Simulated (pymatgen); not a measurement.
# The Debye–Waller factor in a powder pattern: TiNi

TiNi (space group P4/mmm, No. 123), a = 2.736 Å and c = 3.581 Å (computed by DFT). The lines were computed for Co Kα radiation (1.7903 Å) by kinematic theory, once with the atoms at rest and then with B factors that average 1.05 Å², 2.10 Å² and 4.20 Å². Each pattern is scaled to its strongest line; the right panel compares each line with its height for atoms at rest, relative to the line at the lowest angle.

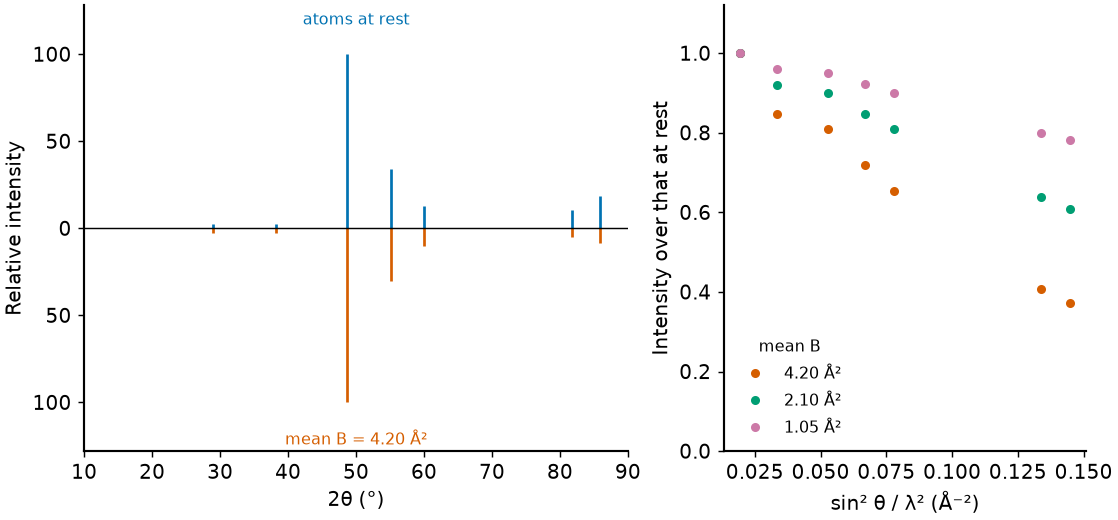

Thermal motion leaves every line where it is and weakens it by exp(−2B sin² θ/λ²), the more the higher the angle. (112) at 85.87°, the line at the highest angle that all runs share, keeps 37 % of its intensity when B averages 4.20 Å², measured against (001) at 28.95°. The formula with that mean B gives 35 %. The structure is taken as given: this run doesn't tell whether it is the form that the compound takes at room conditions.

What the underlying runs cost (pymatgen, X-ray powder pattern, TiNi): 4 runs, 2.3 to 2.6 s each, on 1 thread of Intel Xeon 6975P-C (Granite Rapids), shared host.
